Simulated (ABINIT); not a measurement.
**Converging GW for LiCl (Fm-3m) in ABINIT**

What does each rung of G0W0 on LiCl (Fm-3m) cost, and what does it buy?

Method: PBE and many-body steps on it, plane waves, in ABINIT 10.8.3.

**1. Starting point**

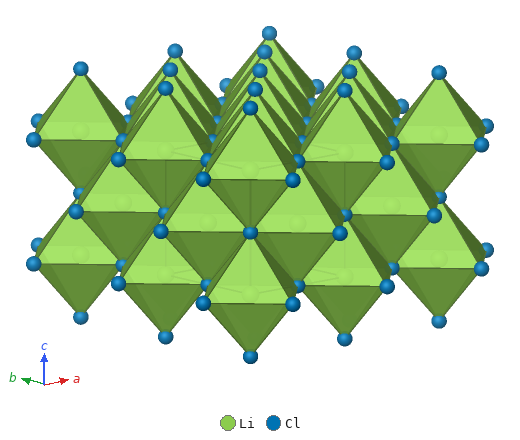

The cell as given, from a free direction (lithium green, chlorine blue). 2×2×1 cells are drawn. This picture shows the conventional cell, with its axes. Some periodic images of atoms are drawn too.

The cell and positions come from the Crystallography Open Database and are kept as given unless a step says otherwise.

**2. Empty states on the mesh, 6×6×6 mesh, 876 bands**

This step: ABINIT 10.8.3; DFT, PBE, plane waves, norm-conserving pseudopotentials.

The sums over transitions need many empty states on a uniform mesh; this step solves for them.

Input file run.abi:

```
acell 3*1.0 Angstrom
rprim 
  0.000000000000 2.571500000000 2.571500000000
  2.571500000000 0.000000000000 2.571500000000
  2.571500000000 2.571500000000 -0.000000000000
ntypat 2
znucl 3 17
natom 2
typat 1 2
xred 
  0.000000000000 0.000000000000 0.000000000000
  0.500000000000 0.500000000000 0.500000000000
pp_dirpath "pseudos"
pseudos "Li.upf, Cl.upf"
ecut 33
ngkpt 6 6 6
nshiftk 1
shiftk 0 0 0
kptopt 1
chksymbreak 0
irdden 1
istwfk *1
nband 876
prtvol 0
optdriver 6
gwr_task "HDIAGO"
paral_kgb 0
occopt 1
indata_prefix "in"
outdata_prefix "out"
tmpdata_prefix "tmp"
```

On the command line:

```console
$ OMP_NUM_THREADS=1 mpirun -n 8 abinit run.abi > log
```

Log:

```text
.Version 10.8.3 of ABINIT. v10.8.2 released Aug 2026.

 Symmetries : space group Fm -3 m (#225); Bravais cF (face-center cubic)
[... echo of the input left out ...]
== DATASET  1 ==================================================================
-   mpi_nproc: 8, omp_nthreads: 1 (-1 if OMP is not activated)

--- !DatasetInfo
iteration_state: {dtset: 1, }
dimensions: {natom: 2, nkpt: 16, mband: 876, nsppol: 1, nspinor: 1, nspden: 1, mpw: 2092, }
cutoff_energies: {ecut:  33.0, pawecutdg:  -1.0, }
[...]
Direct band gap semiconductor
 Fundamental gap:     6.285 (eV)
   VBM:     0.193 (eV) at k: [ 0.0000E+00,  0.0000E+00,  0.0000E+00]
   CBM:     6.477 (eV) at k: [ 0.0000E+00,  0.0000E+00,  0.0000E+00]
 Direct gap:         6.285 (eV) at k: [ 0.0000E+00,  0.0000E+00,  0.0000E+00]

== END DATASET(S) ==============================================================
================================================================================

 -outvars: echo values of variables after computation  --------
           etotal      0.0000000000E+00
            nband         876
             nkpt          16
          spgroup         225
 [... the other variables as echoed above ...]

 Calculation completed.
```

Elapsed: 34 s, on 8 MPI ranks of Arm Neoverse N1, shared host; peak memory 2.5 GiB.

Numbers from this step:

- gap: 6.285 eV
- k of the valence top: 0, 0, 0
- k of the conduction bottom: 0, 0, 0
- least direct gap: 6.285 eV
- k points computed: 16
- lowest point of the top converged band, above the valence top: 472.6882 eV

On this mesh the gap is 6.285 eV.

The density comes from a self-consistent run that is not shown.

**3. Screening, 6×6×6 mesh, 112 bands, screening to 149.7 eV**

The RPA dielectric matrix is built and inverted for each q.

This step: RPA screening on PBE, plane waves, norm-conserving pseudopotentials.

run.abi: that of step 2 with these lines changed.

```diff
@@ -20,10 +20,11 @@
 chksymbreak 0
-irdden 1
 istwfk *1
-nband 876
-prtvol 0
-optdriver 6
-gwr_task "HDIAGO"
-paral_kgb 0
 occopt 1
+irdwfk 1
+optdriver 3
+nband 112
+ecuteps 5.5
+inclvkb 2
+awtr 1
+symchi 1
 indata_prefix "in"
```

Log:

```text
.Version 10.8.3 of ABINIT. v10.8.2 released Aug 2026.

 Symmetries : space group Fm -3 m (#225); Bravais cF (face-center cubic)
[... echo of the input left out ...]
== DATASET  1 ==================================================================
-   mpi_nproc: 8, omp_nthreads: 1 (-1 if OMP is not activated)

--- !DatasetInfo
iteration_state: {dtset: 1, }
dimensions: {natom: 2, nkpt: 16, mband: 112, nsppol: 1, nspinor: 1, nspden: 1, mpw: 2092, }
cutoff_energies: {ecut:  33.0, pawecutdg:  -1.0, }
electrons: {nelect:   1.00000000E+01, charge:   0.00000000E+00, occopt:   1.00000000E+00, tsmear:   1.00000000E-02, }

 SCREENING: Calculation of the susceptibility and dielectric matrices

 Based on a program developped by R.W. Godby, V. Olevano, G. Onida, and L. Reining.
 Incorporated in ABINIT by V. Olevano, G.-M. Rignanese, and M. Torrent.
.Using double precision arithmetic ; gwpc =  8

[... cell and pseudopotentials left out ...]
--------------------------------------------------------------------------------

 ==== K-mesh for the wavefunctions ====
 Number of points in the irreducible wedge :    16
[... list of points left out ...]
 Together with 48 symmetry operations and time-reversal symmetry
 yields   216 points in the full Brillouin Zone.

 ==== Q-mesh for the screening function ====
 Number of points in the irreducible wedge :    16
[... list of points left out ...]
 Together with 48 symmetry operations and time-reversal symmetry
 yields   216 points in the full Brillouin Zone.

 setmesh: FFT mesh size selected  =    25x   25x   25
          total number of points  =        15625

 vcoul_init : cutoff-mode = AUXILIARY_FUNCTION
 q-points for optical limit:   1
     1)      0.000010    0.000020    0.000030

- screening: taking advantage of time-reversal symmetry
- Maximum band index for partially occupied states nbvw = 5
- Remaining bands to be divided among processors   nbcw = 107
- Number of bands treated by each node ~13

 Number of electrons calculated from density =   10.0000; Expected =   10.0000
 average of density, n =  0.043573
 r_s =    1.7629
 omega_plasma =   20.1355 [eV]

 calculating chi0 at frequencies [eV] :
  1    0.000000E+00    0.000000E+00
  2    0.000000E+00    2.013550E+01

--------------------------------------------------------------------------------
  q-point number  1        q = ( 0.000000, 0.000000, 0.000000) [r.l.u.]
--------------------------------------------------------------------------------
[... chi0 elements left out ...]
 For q-point:  0.000010 0.000020 0.000030
  dielectric constant =   2.7552
  dielectric constant without local fields =   3.2515

  Average fulfillment of the sum rule on Im[epsilon] for q-point    1 :     82.54  [%]
[... wings left out ...]
  q-point number  2        q = ( 0.166667, 0.000000, 0.000000) [r.l.u.]
--------------------------------------------------------------------------------
[... chi0 elements left out ...]
  Average fulfillment of the sum rule on Im[epsilon] for q-point    2 :     88.44  [%]

 [... 14 further q-points ...]
```

Run time: 67 s. Hardware: 8 MPI ranks; peak memory 1.4 GiB.

This step gave:

| Property | Result |
| --- | --- |
| ε∞ with local fields, on this mesh, along the program's q direction | 2.755 |
| the same without local fields | 3.252 |
| plasma frequency | 20.14 eV |
| plane waves in the screening matrix | 137 |

Local fields lower ε∞ by 15 %.

**4. 112 bands, 149.7 eV**

The self-energy is evaluated for the states that the input lists, and the levels follow from it, in one-shot runs by the linearised quasiparticle equation.

This step: G0W0 on PBE, plane waves, norm-conserving pseudopotentials.

run.abi: that of step 3 with these lines changed.

```diff
@@ -23,8 +23,19 @@
 irdwfk 1
-optdriver 3
+optdriver 4
 nband 112
+gwcalctyp 0
+ecutsigx 33
+symsigma 1
+nkptgw 3
+kptgw 
+  0.0000000000 0.0000000000 0.0000000000
+  0.5000000000 0.0000000000 0.0000000000
+  0.5000000000 0.5000000000 0.0000000000
+bdgw 
+  3 9
+  4 8
+  4 7
 ecuteps 5.5
-inclvkb 2
-awtr 1
-symchi 1
+irdscr 1
+ppmodel 1
 indata_prefix "in"
```

Log:

```text
.Version 10.8.3 of ABINIT. v10.8.2 released Aug 2026.

 Symmetries : space group Fm -3 m (#225); Bravais cF (face-center cubic)
[... echo of the input left out ...]
== DATASET  1 ==================================================================
-   mpi_nproc: 8, omp_nthreads: 1 (-1 if OMP is not activated)

--- !DatasetInfo
iteration_state: {dtset: 1, }
dimensions: {natom: 2, nkpt: 16, mband: 112, nsppol: 1, nspinor: 1, nspden: 1, mpw: 2092, }
cutoff_energies: {ecut:  33.0, pawecutdg:  -1.0, }
electrons: {nelect:   1.00000000E+01, charge:   0.00000000E+00, occopt:   1.00000000E+00, tsmear:   1.00000000E-02, }

 SIGMA: Calculation of the GW corrections

 Based on a program developped by R.W. Godby, V. Olevano, G. Onida, and L. Reining.
 Incorporated in ABINIT by V. Olevano, G.-M. Rignanese, and M. Torrent.
.Using double precision arithmetic ; gwpc =  8

[... cell and pseudopotentials left out ...]
--------------------------------------------------------------------------------

 ==== K-mesh for the wavefunctions ====
 Number of points in the irreducible wedge :    16
[... list of points left out ...]
 Together with 48 symmetry operations and time-reversal symmetry
 yields   216 points in the full Brillouin Zone.

 ==== Q-mesh for screening function ====
 Number of points in the irreducible wedge :    16
[... list of points left out ...]
 Together with 48 symmetry operations and time-reversal symmetry
 yields   216 points in the full Brillouin Zone.

 vcoul_init : cutoff-mode = AUXILIARY_FUNCTION
 q-points for optical limit:   1
     1)      0.000010    0.000020    0.000030
 setmesh: FFT mesh size selected  =    36x   36x   36
          total number of points  =        46656

 Number of electrons calculated from density =   10.0000; Expected =   10.0000
 average of density, n =  0.043573
 r_s =    1.7629
 omega_plasma =   20.1355 [eV]

 === KS Band Gaps ===
  >>>> For spin  1
   Minimum direct gap =   6.2845 [eV], located at k-point      :   0.0000  0.0000  0.0000
   Fundamental gap    =   6.2845 [eV], Top of valence bands at :   0.0000  0.0000  0.0000
                                       Bottom of conduction at :   0.0000  0.0000  0.0000
 SIGMA fundamental parameters:
 PLASMON POLE MODEL  1
 number of plane-waves for SigmaX                 2085
 number of plane-waves for SigmaC and W            137
 number of plane-waves for wavefunctions          2085
 number of bands                                   112
 number of independent spin polarizations            1
 number of spinorial components                      1
 number of k-points in IBZ                          16
 number of q-points in IBZ                          16
 number of symmetry operations                      48
 number of k-points in BZ                          216
 number of q-points in BZ                          216
 number of frequencies for dSigma/dE                 9
 frequency step for dSigma/dE [eV]                0.25
 number of omega for Sigma on real axis              0
 max omega for Sigma on real axis  [eV]           0.00
 zcut for avoiding poles [eV]                     0.10

 EPSILON^-1 parameters (SCR file):
 dimension of the eps^-1 matrix on file            137
 dimension of the eps^-1 matrix used               137
 number of plane-waves for wavefunctions          2085
 number of bands                                   112
 number of q-points in IBZ                          16
 number of frequencies                               2
 number of real frequencies                          1
 number of imag frequencies                          1

 matrix elements of self-energy operator (all in [eV])

 Perturbative Calculation

--- !SelfEnergy_ee
iteration_state: {dtset: 1, }
kpoint     : [   0.000,    0.000,    0.000, ]
spin       : 1
KS_gap     :    6.285
QP_gap     :    8.934
Delta_QP_KS:    2.649
data: !SigmaeeData |
     Band     E0 <VxcDFT>   SigX SigC(E0)      Z dSigC/dE  Sig(E)    E-E0       E
        3   0.193 -14.693 -19.029   2.016   0.804  -0.244 -16.558  -1.865  -1.672
        4   0.193 -14.693 -19.029   2.016   0.804  -0.244 -16.558  -1.865  -1.672
        5   0.193 -14.693 -19.029   2.016   0.804  -0.244 -16.558  -1.865  -1.672
        6   6.477  -9.170  -4.732  -3.512   0.848  -0.180  -8.385   0.785   7.262
        7  11.985  -9.607  -4.365  -3.742   0.842  -0.188  -8.344   1.263  13.248
        8  11.985  -9.607  -4.365  -3.742   0.842  -0.188  -8.344   1.263  13.248
[...]
--- !SelfEnergy_ee
iteration_state: {dtset: 1, }
kpoint     : [   0.500,    0.000,    0.000, ]
spin       : 1
KS_gap     :    6.990
QP_gap     :    9.743
Delta_QP_KS:    2.753
data: !SigmaeeData |
     Band     E0 <VxcDFT>   SigX SigC(E0)      Z dSigC/dE  Sig(E)    E-E0       E
[...]
--- !SelfEnergy_ee
iteration_state: {dtset: 1, }
kpoint     : [   0.500,    0.500,    0.000, ]
spin       : 1
KS_gap     :    8.900
QP_gap     :   11.960
Delta_QP_KS:    3.060
data: !SigmaeeData |
     Band     E0 <VxcDFT>   SigX SigC(E0)      Z dSigC/dE  Sig(E)    E-E0       E
[...]
5  -0.892 -13.692 -18.391   2.200   0.802  -0.247 -15.697  -2.005  -2.897
        6   8.008  -9.292  -4.612  -3.438   0.849  -0.178  -8.238   1.055   9.063
        7   8.451  -8.226  -3.885  -3.304   0.854  -0.171  -7.341   0.885   9.336

== END DATASET(S) ==============================================================
================================================================================

 -outvars: echo values of variables after computation  --------
           etotal      0.0000000000E+00
            nband         112
             nkpt          16
          spgroup         225
 [... the other variables as echoed above ...]

 Calculation completed.
```

The job ended after 14 s (8 MPI ranks; peak memory 1.4 GiB; 1.8 min of CPU time).

This step gave:

```yaml
g0w0_gap_on_the_points_computed: 8.934 eV
starting_gap_on_the_mesh: 6.285 eV
k_of_the_valence_top: 0, 0, 0
k_of_the_conduction_bottom: 0, 0, 0
z_at_the_valence_top: 0.804
z_at_the_conduction_bottom: 0.848
least_direct_g0w0_gap_on_the_computed_points: 8.934 eV
```

The gap on the mesh goes from 6.28 eV to 8.93 eV, a correction of +2.65 eV.

**5. Screening, 6×6×6 mesh, 176 bands, screening to 203.5 eV**

This step: RPA screening on PBE, plane waves, norm-conserving pseudopotentials.

run.abi: that of step 4 with these lines changed.

```diff
@@ -23,19 +23,8 @@
 irdwfk 1
-optdriver 4
-nband 112
-gwcalctyp 0
-ecutsigx 33
-symsigma 1
-nkptgw 3
-kptgw 
-  0.0000000000 0.0000000000 0.0000000000
-  0.5000000000 0.0000000000 0.0000000000
-  0.5000000000 0.5000000000 0.0000000000
-bdgw 
-  3 9
-  4 8
-  4 7
-ecuteps 5.5
-irdscr 1
-ppmodel 1
+optdriver 3
+nband 176
+ecuteps 7.48
+inclvkb 2
+awtr 1
+symchi 1
 indata_prefix "in"
```

Log:

```text
.Version 10.8.3 of ABINIT. v10.8.2 released Aug 2026.

 Symmetries : space group Fm -3 m (#225); Bravais cF (face-center cubic)
[... echo of the input left out ...]
== DATASET  1 ==================================================================
-   mpi_nproc: 8, omp_nthreads: 1 (-1 if OMP is not activated)

--- !DatasetInfo
iteration_state: {dtset: 1, }
dimensions: {natom: 2, nkpt: 16, mband: 176, nsppol: 1, nspinor: 1, nspden: 1, mpw: 2092, }
cutoff_energies: {ecut:  33.0, pawecutdg:  -1.0, }
electrons: {nelect:   1.00000000E+01, charge:   0.00000000E+00, occopt:   1.00000000E+00, tsmear:   1.00000000E-02, }

 SCREENING: Calculation of the susceptibility and dielectric matrices

 Based on a program developped by R.W. Godby, V. Olevano, G. Onida, and L. Reining.
 Incorporated in ABINIT by V. Olevano, G.-M. Rignanese, and M. Torrent.
.Using double precision arithmetic ; gwpc =  8

[... cell and pseudopotentials left out ...]
--------------------------------------------------------------------------------

 ==== K-mesh for the wavefunctions ====
 Number of points in the irreducible wedge :    16
[... list of points left out ...]
 Together with 48 symmetry operations and time-reversal symmetry
 yields   216 points in the full Brillouin Zone.

 ==== Q-mesh for the screening function ====
 Number of points in the irreducible wedge :    16
[... list of points left out ...]
 Together with 48 symmetry operations and time-reversal symmetry
 yields   216 points in the full Brillouin Zone.

 setmesh: FFT mesh size selected  =    25x   25x   25
          total number of points  =        15625

 vcoul_init : cutoff-mode = AUXILIARY_FUNCTION
 q-points for optical limit:   1
     1)      0.000010    0.000020    0.000030

- screening: taking advantage of time-reversal symmetry
- Maximum band index for partially occupied states nbvw = 5
- Remaining bands to be divided among processors   nbcw = 171
- Number of bands treated by each node ~21

 Number of electrons calculated from density =   10.0000; Expected =   10.0000
 average of density, n =  0.043573
 r_s =    1.7629
 omega_plasma =   20.1355 [eV]

 calculating chi0 at frequencies [eV] :
  1    0.000000E+00    0.000000E+00
  2    0.000000E+00    2.013550E+01

--------------------------------------------------------------------------------
  q-point number  1        q = ( 0.000000, 0.000000, 0.000000) [r.l.u.]
--------------------------------------------------------------------------------
[... chi0 elements left out ...]
 For q-point:  0.000010 0.000020 0.000030
  dielectric constant =   2.7541
  dielectric constant without local fields =   3.2519

  Average fulfillment of the sum rule on Im[epsilon] for q-point    1 :     88.32  [%]
[... wings left out ...]
  q-point number  2        q = ( 0.166667, 0.000000, 0.000000) [r.l.u.]
--------------------------------------------------------------------------------
[... chi0 elements left out ...]
  Average fulfillment of the sum rule on Im[epsilon] for q-point    2 :     91.85  [%]

 [... 14 further q-points ...]
```

Wall time 2 min (8 MPI ranks); peak memory 1.8 GiB.

Numbers from this step:

| Property | Result |
| --- | --- |
| ε∞ with local fields, on this mesh, along the program's q direction | 2.754 |
| the same without local fields | 3.252 |
| plasma frequency | 20.14 eV |
| plane waves in the screening matrix | 229 |

(Continued in part 2 of 2.)

[Paths, hosts, dates, memory and timing lines, banners, echoed tables and standing remarks are left out of the program output.]

[Logs are printed without paths, hosts, clocks, repeated set-up lines and the standing remarks that a program may print on its own settings, such as how far it seeks lower states.]

[Runs of the session that timed out or met a known fault of the program may be left out.]

[Hosts, paths, dates, database ids (printed as entryN), source tags and the programs' standing remarks are cut or masked in the printed files.]

[G0W0 gaps are taken among the corrected bands and points alone; a level outside them can change the order at an edge.]

[Where the unnamed code stands beside ABINIT at settings called matched, ABINIT's density can come from a denser mesh and the files from another edition; pairs whose starting gaps differed by over 0.03 eV were left out, so agreement reads better than it is.]
